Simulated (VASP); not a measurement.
The system is SnSe2, space group P-3m1.

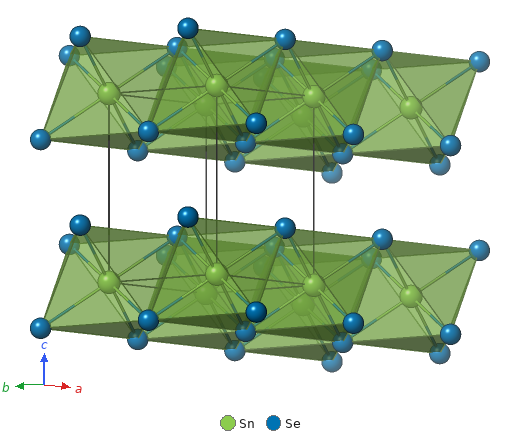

The structure (tin green, selenium blue). 2×1×1 cells are drawn. Some periodic images of atoms are drawn too.

It takes space group P-3m1 (No. 164, trigonal). Conventional cell: a = 3.811 Å, b = 3.811 Å, c = 6.136 Å, α = 90.00°, β = 90.00°, γ = 120.00°. Sn has 6 Se at 2.68 Å nearest. Se has 3 Sn at 2.68 Å nearest. Farther neighbours and most contacts between anions are not listed.

```
Sn Se
1.0
     3.81100    0.00000    0.00000
    -1.90550    3.30042    0.00000
     0.00000    0.00000    6.13600
Sn Se
1 2
Direct
  0.00000 0.00000 0.00000
  0.33333 0.66667 0.24900
  0.66667 0.33333 0.75100
```

Computed with VASP 6.6.1: PBE; plane waves and PAW (Sn_d_GW, Se_GW). Run with PAW datasets (Sn_d_GW, Se_GW), PAW release PBE 64, 6×6×4 k-mesh, ENCUT 300 eV, ISMEAR 0, SIGMA 0.01 eV.

The highest empty bands on the path are converged less tightly, to about 0.1 eV.

Predict the electronic bands.

The 26 valence electrons fill 13 bands exactly, which allows a gap. On this path the gap is indirect, 0.72 eV, with the valence top between K and Γ and the conduction bottom between L and M. The least direct gap is 1.08 eV.

Electronic bands along the path, in eV, zero at the valence-band top; v1 is the highest filled band, c1 the lowest empty one:

```tsv
point	v4	v3	v2	v1	c1	c2	c3	c4
Γ	-0.74	-0.43	-0.43	-0.04	1.04	2.90	4.59	4.59
M	-2.94	-2.72	-1.23	-0.34	1.11	3.75	5.41	5.44
K	-3.75	-3.39	-1.56	-1.56	1.39	6.61	6.61	7.18
Γ	-0.74	-0.43	-0.43	-0.04	1.04	2.90	4.59	4.59
A	-0.83	-0.83	-0.28	-0.28	2.40	2.87	4.32	4.32
L	-2.56	-2.03	-0.88	-0.73	0.83	4.21	4.80	5.80
H	-4.25	-3.76	-0.41	-0.41	2.51	4.70	4.70	6.20
A	-0.83	-0.83	-0.28	-0.28	2.40	2.87	4.32	4.32
jump to L	-2.56	-2.03	-0.88	-0.73	0.83	4.21	4.80	5.80
M	-2.94	-2.72	-1.23	-0.34	1.11	3.75	5.41	5.44
jump to K	-3.75	-3.39	-1.56	-1.56	1.39	6.61	6.61	7.18
H	-4.25	-3.76	-0.41	-0.41	2.51	4.70	4.70	6.20
```

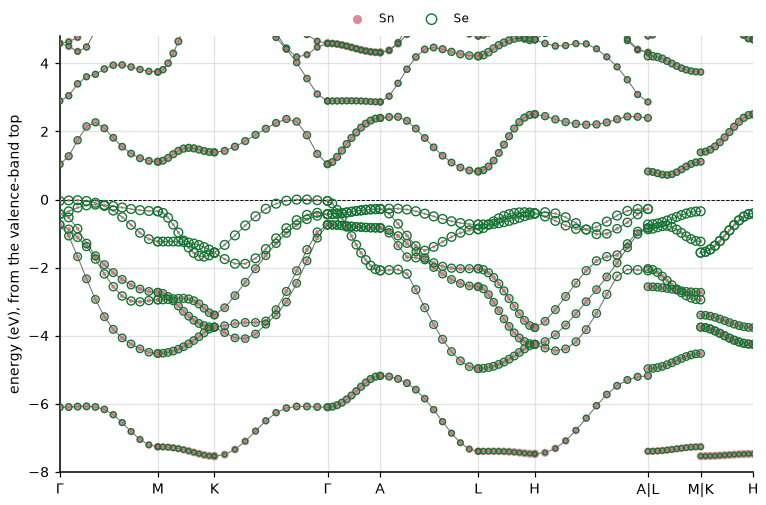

Electronic bands along the path; dots are coloured as in the legend, and their area grows with the weight.

Measured cost: 5 s on 8 MPI ranks of AMD EPYC 9R45 (Zen 5), shared host (VASP, SCF and bands, PBE, SnSe2, 3 atoms, k-mesh 6×6×4, cutoff 300 eV).

[Lines on the potential files, build, host, timing and source positions are cut from VASP's logs without a mark.]

[Logs are printed without paths, hosts, clocks, repeated set-up lines and the standing remarks that a program may print on its own settings, such as how far it seeks lower states.]

[Hosts, paths, dates, database ids (printed as entryN), source tags and the programs' standing remarks are cut or masked in the printed files.]

[Pressures printed for these runs are not shown converged in the cutoff: they can be off by several GPa and have the wrong sign.]

[In band tables of VASP the shares of atoms and orbitals are scaled to a sum of 1 inside the atoms' spheres.]
